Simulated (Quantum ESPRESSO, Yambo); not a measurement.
# CsI (Pm-3m): Bethe-Salpeter spectra with Yambo, part 2 of 3

Wanted: excitons and ε₂ of CsI (Pm-3m), with cost.

Quantum ESPRESSO 7.5 and Yambo 5.3.0; PBE and many-body steps on it, plane waves. Known limits of the many-body steps: not at the basis limit; no spin-orbit coupling in some runs; bindings not settled in the k mesh.

So far. Step 4 (Screening and self-energy, 4×4×4 mesh, 157 bands …): The gap on the mesh goes from 3.89 eV to 5.65 eV, a correction of +1.76 eV. Step 5 (Empty states on the mesh, 4×4×4 mesh, 70 bands): On this mesh the gap is 3.640 eV.

## 7. Excitons

Optical absorption needs the electron-hole interaction, solved here in a basis of vertical transitions on the mesh.

This step: Bethe-Salpeter equation on PBE with a scissors shift with spin-orbit coupling, plane waves, norm-conserving pseudopotentials.

File bse3.in:

```
optics
bss
bse
em1s
dipoles
rim_cut
RandQpts= 1000000
RandGvec= 1 RL
Chimod= "HARTREE"
BSKmod= "SEX"
BSEmod= "resonant"
BSSmod= "d"
BSENGexx= 20 Ry
BSENGBlk= 4 Ry
% BSEQptR
 1 | 1 |
%
% BSEBands
 23 | 32 |
%
% BEnRange
 0 | 8 | eV
%
% BDmRange
 0.1 | 0.1 | eV
%
BEnSteps= 161
% BLongDir
 1 | 0 | 0 |
%
% BndsRnXs
 11 | 70 |
%
NGsBlkXs= 4 Ry
% LongDrXs
 1 | 1 | 1 |
%
% KfnQP_E
 1.777 | 1.0 | 1.0 |
%
WRbsWF
FFTGvecs= 34 Ry
```

Command:

```
OMP_NUM_THREADS=2 mpirun -n 2 yambo -F bse3.in -J bse3 -C bse3 > bse3.log
```

The program printed:

```text
 Yambo, version 5.3.0

 [02] CORE Variables Setup
 =========================

  [... cell, symmetries and grids as in the set-up ...]

  [02.05] Energies & Occupations
  ==============================

  [X] === General ===
  [X] Electronic Temperature                        :  0.000000  0.000000 [eV K]
  [X] Bosonic    Temperature                        :  0.000000  0.000000 [eV K]
  [X] Finite Temperature mode                       : no
  [X] El. density                                   :  0.27300E+24 [cm-3]
  [X] Fermi Level                                   :  4.390608 [eV]

  [X] === Gaps and Widths ===
  [X] Conduction Band Min                           :  3.639504 [eV]
  [X] Valence Band Max                              :  0.000000 [eV]
  [X] Filled Bands                                  :  26
  [X] Empty Bands                                   :   27   70
  [X] Direct Gap                                    :  3.639504 [eV]
  [X] Direct Gap localized at k                     :  1
  [X] Indirect Gap                                  :  3.639504 [eV]
  [X] Indirect Gap between kpts                     :  1  1
  [X] Last valence band width                       :  1.314725 [eV]
  [X] 1st conduction band width                     :  2.991020 [eV]

 [03] Transferred momenta grid and indexing
 ==========================================

 [BZ sampling] Q-grid is User defined and/or read from the database

 IBZ Q-points                                      :  10
 BZ  Q-points                                      :   64

 K/Q-points units:
 rlu = crystal or reduced units; cc = cartesian coordinates; iku = interal k-units

 Q [ 1]         [rlu]:  0.000000  0.000000  0.000000
 Q [ 2]         [rlu]:  0.000000  0.000000  0.250000
 Q [ 3]         [rlu]:  0.000000  0.000000 -0.500000
 Q [ 4]         [rlu]:  0.000000  0.250000  0.250000
 Q [ 5]         [rlu]:  0.000000  0.250000 -0.500000
 Q [ 6]         [rlu]:  0.000000 -0.500000 -0.500000
 Q [ 7]         [rlu]:  0.250000  0.250000  0.250000
 Q [ 8]         [rlu]:  0.250000  0.250000 -0.500000
 Q [ 9]         [rlu]:  0.250000 -0.500000 -0.500000
 Q [10]         [rlu]: -0.500000 -0.500000 -0.500000

  [03.01] X + BSE indexes
  =======================

   [03.01.01] Sigma indexes
   ========================

 [04] Coloumb potential Random Integration (RIM)
 ===============================================

  [04.01] RIM initialization
  ==========================

  * Diagonal components only detected *

  8 x (sBL volume)        :  0.048244 [a.u.]
  sBZ random points       :  1000000
  Points outside the sBZ  :   7992674
  RL volume               :  0.385954 [a.u.]
  Integrated volume       :  0.386308 [a.u.]

  [04.02] RIM integrals
  =====================

  Gamma point sphere radius             :  0.066034 [a.u.]
  Points outside the sphere             :   799758
  [Int_sBZ(q=0) 1/q^2]*(Vol_sBZ)^(-1/3) =:  7.677921
                                 should be <:  7.795600

  Summary of Coulomb integrals for non-metallic bands |Q|[au] RIM/Bare

  Q [1] 0.100000E-4 0.984904 * Q [2] 0.182020 1.050352
  Q [4] 0.257415 1.048056 * Q [7] 0.315267 1.034451
  Q [3] 0.364040 1.019613 * Q [5] 0.407009 1.017752
  Q [8] 0.445856 1.015471 * Q [6] 0.514830 1.012155
  Q [9] 0.546059 1.010963 * Q [10] 0.630535 1.008585

 [05] External/Internal QP corrections
 =====================================

 [QP_apply] Action to be applied: USER defined scissor

  [05.01]  QP corrections report
  ==============================

  [K+QP] === General ===
  [K+QP] Electronic Temperature                     :  0.000000  0.000000 [eV K]
  [K+QP] Bosonic    Temperature                     :  0.000000  0.000000 [eV K]
  [K+QP] Finite Temperature mode                    : no
  [K+QP] El. density                                :  0.27300E+24 [cm-3]
  [K+QP] Fermi Level                                :  0.000000 [eV]

  [K+QP] === Gaps and Widths ===
  [K+QP] Conduction Band Min                        :  5.416504 [eV]
[...]
[K+QP] Direct Gap                                 :  5.416504 [eV]
  [K+QP] Direct Gap localized at k                  :  1
  [K+QP] Indirect Gap                               :  5.416504 [eV]
  [K+QP] Indirect Gap between kpts                  :  1  1
  [K+QP] Last valence band width                    :  1.314725 [eV]
  [K+QP] 1st conduction band width                  :  2.991020 [eV]

  [coarse-grid] Minimum Bare Gap        [ev]:  3.639504
  [coarse-grid] Minimum Gap Correction  [ev]:  1.777000

  Eqp @ K [ 1]
  -44.13614 -44.13614 -44.13614 -44.13614 -42.42430 -42.42430 -42.42343 -42.42343
  -42.42343 -42.42343 -20.59293 -20.59293 -10.88414 -10.88414  -8.45422  -8.45422
   -6.81645     -6.81645     -6.81645     -6.81645     -1.05863     -1.05863    -0.283662E-7 -0.273721E-7
  -0.228160E-7   0.00000      5.41650      5.41650      5.72315      5.72315      5.72315      5.72315
    9.29183   9.29183   9.29183   9.29183   9.37232   9.37232  11.78522  11.78522
   11.78522  11.78522  13.01819  13.01819  13.02188  13.02188  13.02188  13.02189
[...]
Eqp @ K [ 2]
[...]
Eqp @ K [ 3]
[...]
Eqp @ K [ 4]
[...]
Eqp @ K [ 5]
[...]
Eqp @ K [ 6]
[...]
Eqp @ K [ 7]
[...]
Eqp @ K [ 8]
[...]
Eqp @ K [ 9]
[...]
9.12675   9.12675   9.53053   9.53053   9.53053   9.53053  11.36787  11.36787
   11.36787  11.36787  12.34482  12.34482  13.93431  13.93432  14.94626  14.94626
   14.94627  14.94627  14.98894  14.98895  15.40067  15.40067  15.40067  15.40067

 [06] Dipoles
 ============

  [06.01] Setup: observables and procedures
  =========================================

  [WARNING] [x,Vnl] slows the Dipoles computation. To neglect it rename the ns.kb_pp file

  [WARNING] [r,Vnl^pseudo] included in position and velocity dipoles.

  [WARNING] In case H contains other non local terms, these are neglected

 [07] Static Dielectric Matrix
 =============================

 [WR./bse3//ndb.em1s]------------------------------------------------------------
  Brillouin Zone Q/K grids (IBZ/BZ)                :   10   64   10   64
  RL vectors                                       :  2205 [WF]
  Coulomb cutoff potential                         : none
  Electronic Temperature                           :  0.000000 [K]
  Bosonic    Temperature                           :  0.000000 [K]
  Static diel. fun.  energies                      : Perdew, Burke & Ernzerhof(X)+Perdew, Burke & Ernzerhof(C)
  wavefunctions                                    : Perdew, Burke & Ernzerhof(X)+Perdew, Burke & Ernzerhof(C)
  Global Gauge                                     : length
  X matrix size                                    :   93
  X band range                                     :   11   70
  X e/h energy range                               : -1.000000 -1.000000 [eV]
  X Time ordering                                  : T
  X Hxc Kernel                                     : HARTREE
  X Drude frequency                                :  0.000000  0.000000
  X poles                                          :  100.0000 [o/o]
  RL vectors in the sum                            :  2205
  [r,Vnl] included                                 : yes
  Field direction                                  :  0.577350E-5  0.577350E-5  0.577350E-5
  BZ energy Double Grid                            : no
  BZ energy DbGd points                            : 0
  BZ Q point size factor                           : -1.000000
  X Optical Averaged directions                    : none

 [08] Bethe Salpeter Equation driver
 ===================================

  [08.01] Bethe Salpeter Equation @q1
  ===================================

   [08.01.01] Transition pre-analysis @q1
   ======================================

   [08.01.02] Transition Groups build-up @q1
   =========================================

   [BSK] Transition groups (total):  20
   [BSK] Size (resonant):  1536
   [BSK]         (total):  1536
   [BSK] N. of matrices :  1

   [08.01.03] Loading Dipoles @q1
   ==============================

   [08.01.04] Independent Particles properties @q1
   ===============================================

   ==========================================================

   [BSE] Exchange components :  1021
   [BSE] Correlation components :    93   365

    [08.01.05.01] Screened interaction header I/O
    =============================================

    [08.01.05.02] Main kernel loop
    ==============================

    [08.01.05.03] Wave-Function Phases
    ==================================

    [BSE] WF phases found       :  14.87500 [o/o]

   [08.01.06] BSE solver(s) @q1
   ============================

   [08.01.07] Diago Solver @q1
   ===========================

 [11] Game Over & Game summary
```

Numbers from this step:

| Property | Result |
| --- | --- |
| transitions in the window | 1536 |
| direct gap of the transition levels | 5.417 eV |
| lowest state | 4.719 eV |
| first strong exciton (over a fiftieth of the strongest listed) | 4.741 eV |
| binding of the lowest state below the direct gap | 0.6978 eV |
| Coulomb term of one mesh cell | 0.7170 eV |

The binding is 0.97 times the screened Coulomb term of one mesh cell (0.72 eV), so it is not shown settled.

The lowest state lies at 4.719 eV, 0.698 eV under the direct gap.

Lines within 3 meV are set at the lowest of them, and the highest group, which the list may cut short, is left out; lines within 3 meV are set at the lowest of them, and the highest group, which the list may cut short, is left out. Exciton lines, with heights relative to the strongest:

| position (eV) | lines merged | strength, relative |
| --- | --- | --- |
| 4.719 | 5 | 0.0 |
| 4.741 | 3 | 100 |
| 4.981 | 1 | 0.0 |
| 4.990 | 3 | 11 |
| 5.010 | 2 | 0.0 |
| 5.015 | 3 | 0.0 |
| 5.030 | 3 | 49 |

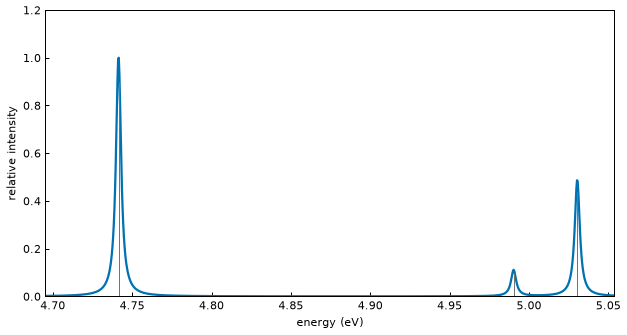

The exciton spectrum, broadened with Lorentzians of width 0.0039 eV; bars mark the lines.

The ε₂ has structure finer than the step of the table below, so its rows give means over 0.5 eV, whole bins alone (the curve runs from 0 to 8 eV). Peaks (eV: height): BSE 4.75: 3.82, 5.65: 7.44, 5.95: 5.20, 6.85: 3.63, 7.25: 3.03; no electron-hole interaction 6.60: 4.63, 7.00: 6.11, 7.30: 6.61, 7.95: 5.28.

Field along x; broadening 0.1 eV; transition window only. Limits: finite bands, cutoff and mesh; exciton not shown settled in the k mesh. ε₂ against photon energy; means over each step:

| photon energy (eV) | BSE | no electron-hole interaction |
| --- | --- | --- |
| 0.5 | 0.0114 | 0.00730 |
| 1.0 | 0.0139 | 0.00855 |
| 1.5 | 0.0174 | 0.0102 |
| 2.0 | 0.0226 | 0.0123 |
| 2.5 | 0.0307 | 0.0152 |
| 3.0 | 0.0445 | 0.0194 |
| 3.5 | 0.0726 | 0.0257 |
| 4.0 | 0.154 | 0.0365 |
| 4.5 | 1.21 | 0.0592 |
| 5.0 | 2.30 | 0.163 |
| 5.5 | 4.30 | 0.796 |
| 6.0 | 3.96 | 0.770 |
| 6.5 | 2.65 | 2.61 |
| 7.0 | 2.72 | 4.49 |
| 7.5 | 1.70 | 4.08 |

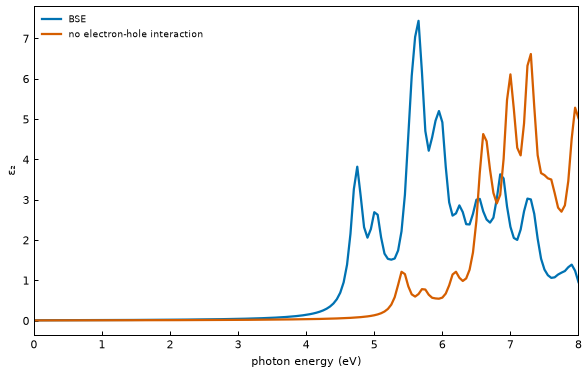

ε₂ against photon energy.

## 8. Empty states on the mesh, 6×6×6 mesh, 70 bands

This step: Quantum ESPRESSO 7.5; DFT, PBE with spin-orbit coupling, plane waves, norm-conserving pseudopotentials.

File pw.in:

```
&control
  calculation = 'nscf'
  prefix = 'x'
  outdir = 'o'
  pseudo_dir = 'pseudo'
/
&system
  ibrav = 0
  nat = 2
  ntyp = 2
  ecutwfc = 76.0
  nbnd = 70
  force_symmorphic = .true.
  noncolin = .true.
  lspinorb = .true.
/
&electrons
  conv_thr = 1e-9
  electron_maxstep = 80
  diago_full_acc = .true.
  diago_thr_init = 5e-6
/
ATOMIC_SPECIES
  Cs 132.91 Cs.upf
  I 126.9 I.upf
CELL_PARAMETERS angstrom
  4.5667000000 0.0000000000 0.0000000000
  0.0000000000 4.5667000000 0.0000000000
  0.0000000000 0.0000000000 4.5667000000
ATOMIC_POSITIONS crystal
  Cs 0.0000000000 0.0000000000 0.0000000000
  I 0.5000000000 0.5000000000 0.5000000000
K_POINTS automatic
  6 6 6 0 0 0
```

Command:

```
OMP_NUM_THREADS=1 mpirun -n 4 pw.x -nk 4 -in pw.in > pw.out
```

The program printed:

```text
[banner, memory and clock lines left out]
Program PWSCF v.7.5 starts

     Atomic positions and unit cell read from directory:
     o/x.save/

     Message from routine setup:
     using ibrav=0 with symmetry is DISCOURAGED, use correct ibrav instead

     G-vector sticks info

     bravais-lattice index     =            0
     lattice parameter (alat)  =       8.6298  a.u.
     unit-cell volume          =     642.6937 (a.u.)^3
     number of atoms/cell      =            2
     number of atomic types    =            2
     number of electrons       =        26.00
[...]
k = 0.0000 0.0000 0.1667 (  7172 PWs)   bands (ev):

[...]
20.5352  20.5352  20.7475  20.7475  21.9699  21.9717

          k = 0.0000 0.0000 0.3333 (  7140 PWs)   bands (ev):

[...]
15.9277  15.9277  17.3863  17.3863  17.7536  17.7536  17.7824  17.7824
    18.8313  18.8313  19.8700  19.8700  19.8931  19.8931  20.3173  20.3173
    21.3640  21.3640  21.6680  21.6680  21.7070  21.7071

          k = 0.0000 0.0000-0.5000 (  7224 PWs)   bands (ev):

     [... further k-points ...]

     highest occupied, lowest unoccupied level (ev):     4.3906    8.0301

     XML data file, pseudopotentials, collected wavefunctions
```

It took 68 s on 4 MPI ranks; peak memory 0.63 GiB.

Numbers from this step:

```
gap                                                           : 3.640 eV
k of the valence top                                          : 0, 0, 0
k of the conduction bottom                                    : 0, 0, 0
least direct gap                                              : 3.640 eV
k points computed                                             : 20
lowest point of the top converged band, above the valence top : 16.51 eV
```

On this mesh the gap is 3.640 eV.

## 9. Conversion and set-up

This step: Yambo 5.3.0; conversion and set-up on PBE with spin-orbit coupling, plane waves, norm-conserving pseudopotentials.

Command:

```
(cd o/x.save; p2y > p2y.log; mv SAVE ../..); yambo > setup.log
```

The program printed:

```text
 Yambo, version 5.3.0

 [02] CORE Variables Setup
 =========================

  [02.01] Unit cells
  ==================

  Cell kind             :  CUB
  Atoms in the cell     :  Cs  I
  number of Cs atoms    :  1
  number of I  atoms    :  1

  List of atomic masses
  Mass of Cs    :  132.9100
  Mass of I     :  126.9000

  List of atomic coordinates    : [cc]
  Cs1       :  0.000000  0.000000  0.000000  order 1
  I1       :  4.314906  4.314906  4.314906  order 2

  Alat factors          :  8.629812  8.629812  8.629812 [a.u.]
  Direct lattice volume :  642.6937 [a.u.]
[...]
K/Q-points units:
 rlu = crystal or reduced units; cc = cartesian coordinates; iku = interal k-units

 Q [ 1]         [rlu]:  0.000000  0.000000  0.000000
 Q [ 2]         [rlu]:  0.000000  0.000000  0.166667
 Q [ 3]         [rlu]:  0.000000  0.000000  0.333333
[...]
Q [ 8]         [rlu]:  0.000000  0.333333  0.333333
 Q [ 9]         [rlu]:  0.000000  0.333333 -0.500000
 Q [10]         [rlu]:  0.000000 -0.500000 -0.500000
     [... 8 further rows ...]
 Q [19]         [rlu]:  0.333333 -0.500000 -0.500000
 Q [20]         [rlu]: -0.500000 -0.500000 -0.500000

  [03.01] X indexes
  =================

   [03.01.01] Sigma indexes
   ========================

 [06] Game Over & Game summary
```

## 10. k mesh (6×6×6)

This step: Bethe-Salpeter equation on PBE with a scissors shift with spin-orbit coupling, plane waves, norm-conserving pseudopotentials.

bse5.in, as its differences from bse3.in of step 7:

```diff
@@ -18,3 +18,3 @@
 % BSEBands
- 23 | 32 |
+ 23 | 30 |
 %
```

Command:

```
OMP_NUM_THREADS=2 mpirun -n 2 yambo -F bse5.in -J bse5 -C bse5 > bse5.log
```

The program printed:

```text
 Yambo, version 5.3.0

 [02] CORE Variables Setup
 =========================

  [... cell, symmetries and grids as in the set-up ...]

  [02.05] Energies & Occupations
  ==============================

  [X] === General ===
  [X] Electronic Temperature                        :  0.000000  0.000000 [eV K]
  [X] Bosonic    Temperature                        :  0.000000  0.000000 [eV K]
  [X] Finite Temperature mode                       : no
  [X] El. density                                   :  0.27300E+24 [cm-3]
  [X] Fermi Level                                   :  4.390608 [eV]

  [X] === Gaps and Widths ===
  [X] Conduction Band Min                           :  3.639504 [eV]
  [X] Valence Band Max                              :  0.000000 [eV]
  [X] Filled Bands                                  :  26
  [X] Empty Bands                                   :   27   70
  [X] Direct Gap                                    :  3.639504 [eV]
  [X] Direct Gap localized at k                     :  1
  [X] Indirect Gap                                  :  3.639504 [eV]
  [X] Indirect Gap between kpts                     :  1  1
  [X] Last valence band width                       :  1.314725 [eV]
  [X] 1st conduction band width                     :  2.991020 [eV]

 [03] Transferred momenta grid and indexing
 ==========================================

 [BZ sampling] Q-grid is User defined and/or read from the database

 IBZ Q-points                                      :  20
 BZ  Q-points                                      :  216

 K/Q-points units:
 rlu = crystal or reduced units; cc = cartesian coordinates; iku = interal k-units

 Q [ 1]         [rlu]:  0.000000  0.000000  0.000000
 Q [ 2]         [rlu]:  0.000000  0.000000  0.166667
[...]
X matrix size                                    :   93
  X band range                                     :   11   70
  X e/h energy range                               : -1.000000 -1.000000 [eV]
  X Time ordering                                  : T
  X Hxc Kernel                                     : HARTREE
  X Drude frequency                                :  0.000000  0.000000
  X poles                                          :  100.0000 [o/o]
  RL vectors in the sum                            :  2205
  [r,Vnl] included                                 : yes
  Field direction                                  :  0.577350E-5  0.577350E-5  0.577350E-5
  BZ energy Double Grid                            : no
  BZ energy DbGd points                            : 0
  BZ Q point size factor                           : -1.000000
  X Optical Averaged directions                    : none

 [08] Bethe Salpeter Equation driver
 ===================================

  [08.01] Bethe Salpeter Equation @q1
  ===================================

   [08.01.01] Transition pre-analysis @q1
   ======================================

   [08.01.02] Transition Groups build-up @q1
   =========================================

   [BSK] Transition groups (total):   40
   [BSK] Size (resonant):   3456
   [BSK]         (total):   3456
   [BSK] N. of matrices :  1

   [08.01.03] Loading Dipoles @q1
   ==============================

   [08.01.04] Independent Particles properties @q1
   ===============================================

   ==========================================================

   [BSE] Exchange components :  1021
   [BSE] Correlation components :    93   365

    [08.01.05.01] Screened interaction header I/O
    =============================================

    [08.01.05.02] Main kernel loop
    ==============================

    [08.01.05.03] Wave-Function Phases
    ==================================

    [BSE] WF phases found       :  23.85417 [o/o]

   [08.01.06] BSE solver(s) @q1
   ============================

   [08.01.07] Diago Solver @q1
   ===========================

 [11] Game Over & Game summary
```

This step gave:

| Item | Value |
| --- | --- |
| transitions in the window | 3456 |
| direct gap of the transition levels | 5.417 eV |
| lowest state | 4.932 eV |
| first strong exciton (over a fiftieth of the strongest listed) | 4.944 eV |
| binding of the lowest state below the direct gap | 0.4850 eV |
| Coulomb term of one mesh cell | 0.4859 eV |

The binding is 1.00 times the screened Coulomb term of one mesh cell (0.49 eV), so it is not shown settled.

The lowest state lies at 4.932 eV, 0.485 eV under the direct gap.

The window of bands is narrower than in the first exciton run, so this row is not like for like with it.

The program warns that the window of bands cuts a degenerate level, which breaks the symmetry of states and spectrum.

(Continued in part 3 of 3.)

[Paths, hosts, dates, memory and timing lines, banners, echoed tables and standing remarks are left out of the program output.]

[Logs are printed without paths, hosts, clocks, repeated set-up lines and the standing remarks that a program may print on its own settings, such as how far it seeks lower states.]

[Runs of the session that timed out or met a known fault of the program may be left out.]

[Hosts, paths, dates, database ids (printed as entryN), source tags and the programs' standing remarks are cut or masked in the printed files.]
